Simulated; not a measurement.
Run report: TaN, single-point calculation (part 1 of 2)

System: TaN (P6/mmm, 54 atoms in the cell).
Method: DFT PBE, scalar-relativistic, plane waves, PAW, no spin polarisation.

The structure derives from an entry of the Crystallography Open Database.

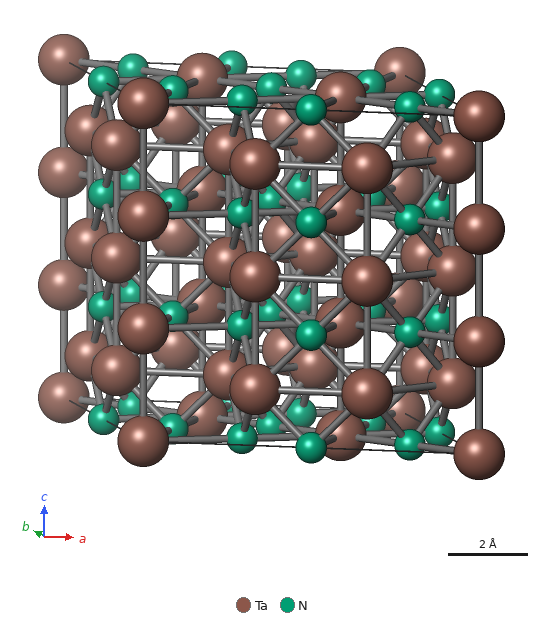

**Figure 1.** The structure (ball-and-stick view of the cell of the calculation, seen slightly off an axis). An atom can appear more than once, as a periodic image.

## Key numbers

```json
{"quantity": "outcome", "value": "converged"}
{"quantity": "space group (tolerance 0.01 Å)", "value": "P6/mmm (191)"}
{"quantity": "electrons treated", "value": "486"}
{"quantity": "free energy", "value": "−278576.8617 eV"}
{"quantity": "Fermi energy", "value": "19.738 eV"}
{"quantity": "gap on the k-point mesh", "value": "none (metallic)"}
{"quantity": "largest force (length of the vector)", "value": "under 0.001 eV/Å"}
{"quantity": "hardware", "value": "8 threads of AMD EPYC (Zen 5), 32 GiB of memory available, shared host"}
{"quantity": "wall time", "value": "3.8 s (CPU time 28 s)"}
{"quantity": "peak memory", "value": "4.8 GiB"}
```

The program warns: the structure was made exactly symmetric. Spin–orbit coupling is left out, which matters for Ta.

## Input
```yaml
crystal:
  lattice:
    - [7.7865, 4.495538, 0.0]
    - [-7.7865, 4.495538, 0.0]
    - [0.0, 0.0, 8.724]
  atoms:
    - { symbol: Ta, position: [0.0, 0.0, 0.0] }
    - { symbol: Ta, position: [0.0, 0.0, 0.333333] }
    - { symbol: Ta, position: [0.0, 0.0, 0.666667] }
    - { symbol: Ta, position: [0.333333, 0.666667, 0.0] }
    - { symbol: Ta, position: [0.333333, 0.666667, 0.333333] }
    - { symbol: Ta, position: [0.333333, 0.666667, 0.666667] }
    - { symbol: Ta, position: [0.666667, 0.333333, 0.0] }
    - { symbol: Ta, position: [0.666667, 0.333333, 0.333333] }
    - { symbol: Ta, position: [0.666667, 0.333333, 0.666667] }
    - { symbol: Ta, position: [0.333333, 0.333333, 0.166667] }
    - { symbol: Ta, position: [0.333333, 0.333333, 0.5] }
    - { symbol: Ta, position: [0.333333, 0.333333, 0.833333] }
    - { symbol: Ta, position: [0.666667, 0.0, 0.166667] }
    - { symbol: Ta, position: [0.666667, 0.0, 0.5] }
    - { symbol: Ta, position: [0.666667, 0.0, 0.833333] }
    - { symbol: Ta, position: [0.0, 0.666667, 0.166667] }
    - { symbol: Ta, position: [0.0, 0.666667, 0.5] }
    - { symbol: Ta, position: [0.0, 0.666667, 0.833333] }
    - { symbol: Ta, position: [0.333333, 1.0, 0.166667] }
    - { symbol: Ta, position: [0.333333, 1.0, 0.5] }
    - { symbol: Ta, position: [0.333333, 1.0, 0.833333] }
    - { symbol: Ta, position: [0.666667, 0.666667, 0.166667] }
    - { symbol: Ta, position: [0.666667, 0.666667, 0.5] }
    - { symbol: Ta, position: [0.666667, 0.666667, 0.833333] }
    - { symbol: Ta, position: [0.0, 0.333333, 0.166667] }
    - { symbol: Ta, position: [0.0, 0.333333, 0.5] }
    - { symbol: Ta, position: [0.0, 0.333333, 0.833333] }
    - { symbol: "N", position: [0.166667, 0.833333, 0.0] }
    - { symbol: "N", position: [0.166667, 0.833333, 0.333333] }
    - { symbol: "N", position: [0.166667, 0.833333, 0.666667] }
    - { symbol: "N", position: [0.5, 0.5, 0.0] }
    - { symbol: "N", position: [0.5, 0.5, 0.333333] }
    - { symbol: "N", position: [0.5, 0.5, 0.666667] }
    - { symbol: "N", position: [0.833333, 0.166667, 0.0] }
    - { symbol: "N", position: [0.833333, 0.166667, 0.333333] }
    - { symbol: "N", position: [0.833333, 0.166667, 0.666667] }
    - { symbol: "N", position: [0.333333, 0.166667, 0.0] }
    - { symbol: "N", position: [0.333333, 0.166667, 0.333333] }
    - { symbol: "N", position: [0.333333, 0.166667, 0.666667] }
    - { symbol: "N", position: [0.666667, 0.833333, 0.0] }
    - { symbol: "N", position: [0.666667, 0.833333, 0.333333] }
    - { symbol: "N", position: [0.666667, 0.833333, 0.666667] }
    - { symbol: "N", position: [0.0, 0.5, 0.0] }
    - { symbol: "N", position: [0.0, 0.5, 0.333333] }
    - { symbol: "N", position: [0.0, 0.5, 0.666667] }
    - { symbol: "N", position: [0.166667, 0.333333, 0.0] }
    - { symbol: "N", position: [0.166667, 0.333333, 0.333333] }
    - { symbol: "N", position: [0.166667, 0.333333, 0.666667] }
    - { symbol: "N", position: [0.5, 0.0, 0.0] }
    - { symbol: "N", position: [0.5, 0.0, 0.333333] }
    - { symbol: "N", position: [0.5, 0.0, 0.666667] }
    - { symbol: "N", position: [0.833333, 0.666667, 0.0] }
    - { symbol: "N", position: [0.833333, 0.666667, 0.333333] }
    - { symbol: "N", position: [0.833333, 0.666667, 0.666667] }
basis:
  ecutwfc: 420
  fft_grid_basis: typed
kpoints:
  mp_grid: { grid: [3, 3, 2] }
hamiltonian:
  xc: pbe
  pseudopotentials: { kind: paw }
scf:
  occupations: { method: gaussian, width: 0.05 }
output:
  forces: true
  stress: false
  eigenvalues: true
  bader: false
  write_density: true
  volumetric_format: npy
```

Launched with:
```bash
dft run input.yaml --threads 8 --pin off --max-ram 16384MiB --backend cpu --events-out ev --progress --plain --runs-dir out
```

## What the program printed
```
Warning: the atoms were moved onto the symmetric positions of the space group found under crystal.symmetry.tolerance 1.0e-5 (fractional; no operation is sought that the atoms, as they stand in a round, miss by more than twice it, and no atom is moved by as much as it), and the run uses the moved positions. Before a round's move an operation carried an atom to 1.19e-5 Å from where it should land, the largest such distance. Atom 4 (counting from 0) moved farthest, by 5.95e-6 Å; the longest move in fractions of the cell, of whichever atom, is 0.05 of the tolerance, in 1 round. To run the atoms as typed, lower crystal.symmetry.tolerance until the operations that they miss are no longer found, or set crystal.symmetry.detect: false (a key that needs symmetry detection or time reversal refuses this as the deck is read). The positions used, in the order of the run's atom list: position: [0.0, 0.0, 0.0]; position: [0.0, 0.0, 0.3333333333333333]; position: [0.0, 0.0, 0.6666666666666666]; position: [0.3333333333333333, 0.6666666666666666, 0.0]; position: [0.3333333333333333, 0.6666666666666666, 0.3333333333333333]; position: [0.3333333333333333, 0.6666666666666666, 0.6666666666666666]; position: [0.6666666666666666, 0.3333333333333333, 0.0]; position: [0.6666666666666666, 0.3333333333333333, 0.3333333333333333]; position: [0.6666666666666666, 0.3333333333333333, 0.6666666666666666]; position: [0.3333333333333333, 0.3333333333333333, 0.16666666666666666]; position: [0.3333333333333333, 0.3333333333333333, 0.5]; position: [0.3333333333333333, 0.3333333333333333, 0.8333333333333333]; position: [0.6666666666666666, 0.0, 0.16666666666666666]; position: [0.6666666666666666, 0.0, 0.5]; position: [0.6666666666666666, 0.0, 0.8333333333333333]; position: [0.0, 0.6666666666666666, 0.16666666666666666]; position: [0.0, 0.6666666666666666, 0.5]; position: [0.0, 0.6666666666666666, 0.8333333333333333]; position: [0.3333333333333333, 1.0, 0.16666666666666666]; position: [0.3333333333333333, 1.0, 0.5]; position: [0.3333333333333333, 1.0, 0.8333333333333333]; position: [0.6666666666666666, 0.6666666666666666, 0.16666666666666666]; position: [0.6666666666666666, 0.6666666666666666, 0.5]; position: [0.6666666666666666, 0.6666666666666666, 0.8333333333333333]; position: [0.0, 0.3333333333333333, 0.16666666666666666]; position: [0.0, 0.3333333333333333, 0.5]; position: [0.0, 0.3333333333333333, 0.8333333333333333]; position: [0.16666666666666666, 0.8333333333333334, 0.0]; position: [0.16666666666666666, 0.8333333333333334, 0.3333333333333333]; position: [0.16666666666666666, 0.8333333333333334, 0.6666666666666666]; position: [0.5, 0.5, 0.0]; position: [0.5, 0.5, 0.3333333333333333]; position: [0.5, 0.5, 0.6666666666666666]; position: [0.8333333333333334, 0.16666666666666666, 0.0]; position: [0.8333333333333334, 0.16666666666666666, 0.3333333333333333]; position: [0.8333333333333334, 0.16666666666666666, 0.6666666666666666]; position: [0.3333333333333333, 0.16666666666666666, 0.0]; position: [0.3333333333333333, 0.16666666666666666, 0.3333333333333333]; position: [0.3333333333333333, 0.16666666666666666, 0.6666666666666666]; position: [0.6666666666666666, 0.8333333333333334, 0.0]; position: [0.6666666666666666, 0.8333333333333334, 0.3333333333333333]; position: [0.6666666666666666, 0.8333333333333334, 0.6666666666666666]; position: [0.0, 0.5, 0.0]; position: [0.0, 0.5, 0.3333333333333333]; position: [0.0, 0.5, 0.6666666666666666]; position: [0.16666666666666666, 0.3333333333333333, 0.0]; position: [0.16666666666666666, 0.3333333333333333, 0.3333333333333333]; position: [0.16666666666666666, 0.3333333333333333, 0.6666666666666666]; position: [0.5, 0.0, 0.0]; position: [0.5, 0.0, 0.3333333333333333]; position: [0.5, 0.0, 0.6666666666666666]; position: [0.8333333333333334, 0.6666666666666666, 0.0]; position: [0.8333333333333334, 0.6666666666666666, 0.3333333333333333]; position: [0.8333333333333334, 0.6666666666666666, 0.6666666666666666]; The lattice was moved too: crystal.lattice keeps the space group found at crystal.symmetry.tolerance 1.0e-5 only nearly: the operation that it misses by the most changes a squared length by the fraction 4.97e-8. The run uses the lattice that is a stretch of the typed one, with no rotation, onto the one that keeps every operation to a double's rounding (on a very oblique basis the stretch itself rounds by more); the deck's lattice vector that moved farthest moved by 1.29e-7 Å. To run the lattice as typed, set crystal.symmetry.tolerance under 4.96e-8, the least fraction by which an operation that the lattice misses changes a squared length (the same key also sets how far an atom may lie from its image, so lowering it can lose operations that the atoms keep only within it), or set crystal.symmetry.detect: false, as for the atoms. crystal.lattice made exact, in Å and degrees: [[7.786500111678288, 4.495537935522512, 0.0], [-7.786500111678288, 4.495537935522512, 0.0], [0.0, 0.0, 8.724]]. Pasted over the deck's crystal.lattice, beside positions in fractional coordinates, it runs the same cell (given as lengths and angles, that cell in the form's own orientation, a rigid turn of the misfit's size from the one run here, for which a checkpoint.post_process_only pass over this run's state can be refused: where this run relaxes nothing, give such a pass this deck's own crystal.lattice, as typed; behind a relaxation, as crystal.lattice, the state's own cell, identity.cell in its checkpoint.json), and a matrix so pasted ends this notice, except on a very skew basis of the lattice, where the rounding of the pasted numbers themselves can read as a misfit: the cell is then moved again, and that move is told again. The lattice as run is in this notice's lattice.as_run_ang field (Run.prep()["deck_notices"] in Python, the deck_notice line of an events file, deck_notices of dft run --dry-run=json, or deck_notices in record.json in the deck's checkpoint.write directory).
Engine: dft, x86_64-unknown-linux-gnu
Pseudopotentials: kind: paw
Pseudopotential: Ta, paw, valence charge 13, recommended cutoff 420 eV (normal), Ta.paw
Pseudopotential: N, paw, valence charge 5, recommended cutoff 420 eV (normal), N.paw
Functional definition: PBE
  parameter kappa = 0.804
  parameter beta = 0.06672455060314922
  exchange = pbe_x(kappa = kappa, mu = beta*pi^2/3)
  correlation = pbe_c(beta = beta)
Crystal: 54 atoms, lattice volume = 610.759 Å³
Basis set: ecut = 420 eV, 11873 PW (Γ), exchange–correlation on 128×128×120 points (8 copies of the dense FFT grid, shifted against one another)
Bands: 297, of which v1, the nominal top of the filled ones, is band 243 counted from 1 (242 counted from 0)
Symmetry: 216 space group operations
Space group: P6/mmm (ITA 191), of the structure as read, at distance tolerance 8.5e-5 Å
k-points: 6 of 18
Non-local potential: Ta, projectors of the file, l = 0: 3, l = 1: 2, l = 2: 2, l = 3: 1
Non-local potential: N, projectors of the file, l = 0: 2, l = 1: 2, l = 2: 1
PAW form: soft (Blöchl's): semilocal exchange-correlation on the pseudo side does not see the compensation charge
PAW one-centre angular grid: Ta, 590 points (default); XC on 64 Gauss nodes
PAW one-centre angular grid: N, 110 points (default); XC on 64 Gauss nodes
Initial density: superposition of atomic densities (neutral atoms: chi_scale 0, normalization atom), corrected by the library's trained network
Initial wavefunctions: pseudopotential atomic-orbital guess
Functional: x = pbe(κ = 0.804, μ = 0.2195149727645171), c = pbe(β = 0.06672455060314922)
SCF iter   1: F=—  HF=-278577.013738 eV  |F-HF|=—  |Δ(HF+E_count)|=         —  Δρ=9.78e-3  dr2=8.01e-1  ethr=1.77e-3  ⟨swp⟩=5.8  Hψ=6681  notcnv=0  defer=87
preconditioner: auto → Resta (q_TF=auto, 2.626 Å⁻¹)  ε∞=8.0  [insulator: Δε(μ)=0.410 eV  Ē_g=9.323 eV  σ=0.050 eV  W_gap=0.73  n_scr=198 (ndim 8)  ℏωp=24.7 eV  f_vac=0.000  D(μ)=17.13/eV (n_scr^D=108)  ε∞_Penn≈8.0]
SCF iter   2: F=—  HF=-278576.888468 eV  |F-HF|=—  |Δ(HF+E_count)|=   1.25e-1  Δρ=4.68e-3  dr2=1.65e-1  ethr=1.65e-4  ⟨swp⟩=1.8  Hψ=2215  notcnv=0  defer=190
SCF iter   3: F=—  HF=-278576.861570 eV  |F-HF|=—  |Δ(HF+E_count)|=   2.69e-2  Δρ=9.07e-4  dr2=4.56e-3  ethr=3.39e-5  ⟨swp⟩=2.0  Hψ=2134  notcnv=0  defer=104
automatic band count: iteration 3 solves 281 bands in place of 297: the levels show a gap, and the empty bands left out lie too high to hold charge; the band table lists the bands solved (type scf.n_extra_bands for more)
SCF iter   4: F=—  HF=-278576.861292 eV  |F-HF|=—  |Δ(HF+E_count)|=   2.78e-4  Δρ=2.03e-4  dr2=1.80e-4  ethr=9.39e-7  ⟨swp⟩=2.5  Hψ=2882  notcnv=0  defer=104
SCF iter   5: F=—  HF=-278576.861068 eV  |F-HF|=—  |Δ(HF+E_count)|=   2.24e-4  Δρ=2.76e-5  dr2=2.64e-6  ethr=3.70e-8  ⟨swp⟩=2.0  Hψ=2233  notcnv=0  defer=104
SCF iter   6: F=—  HF=-278576.861684 eV  |F-HF|=—  |Δ(HF+E_count)|=   6.16e-4  Δρ=4.08e-6  dr2=3.95e-8  ethr=2.06e-11  ⟨swp⟩=10.2  Hψ=8916  notcnv=0
SCF iter   7: F=-278576.861684 eV  HF=-278576.861684 eV  |F-HF|=1.75e-10  |Δ(HF+E_count)|=   1.68e-8  Δρ=4.32e-7  dr2=7.60e-10  ethr=8.12e-12  ⟨swp⟩=2.0  Hψ=4487  notcnv=0
SCF 1 converged in 7 iterations: F = -278576.861684 eV  dr2 = 7.60e-10
  greatest PAW one-centre occupation: 0.999 electrons in one spin orbital (limit 2), on the Ta atom at site 26 (counted from 0), in its partial waves of l = 0
```

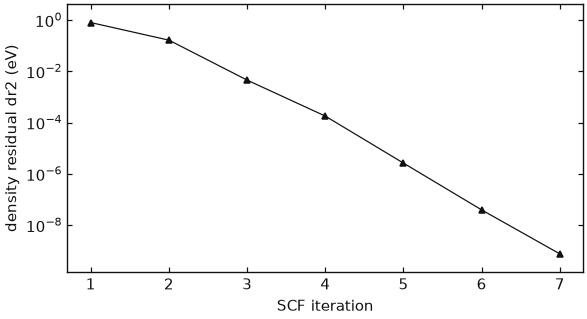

**Figure 2.** Convergence of the self-consistent field: density residual dr2 against the SCF iteration. The residual falls at every step.

```
SCF converged after 7 iterations
Free energy (F): -278576.861684 eV
Harris-Foulkes:  -278576.861684 eV  (|F-HF|=1.75e-10)
Internal energy: -278576.841342 eV  (E = F + TS)
E sigma→0 (E₀):  -278576.851513 eV
Entropy (-TS):   -0.020342 eV (-0.377 meV/atom)
Fermi energy:    19.738242 eV
--- Per-component energies (eV) ---
  E_band       = -1931.989174
  E_kinetic    = 13503.566166
  E_local      = -18612.544778  (includes V_loc(G=0)·N_el)
  E_nonlocal   = 1626.370535
  E_hartree    = 6375.634819
  E_xc         = -7554.663843
  E_vxc        = -7618.507119  (∫ρ·V_xc dr)
  E_paw        = -230156.213653  (= ΣΔE_a)
  E_vpaw       = -3582.151611  (= ΣTr[D̂ρ^β])
  E_aug_tail   = 0.008052  (compensation charges beyond the density's cutoff)
  E_ewald      = -43758.998640
  E_smearing   = -0.020342  (= −TS)
  E_closure    = -0.000000  (closes the sum)
  Σ components = -278576.861684   (vs F -278576.861684, Δ=0.00e0)
```
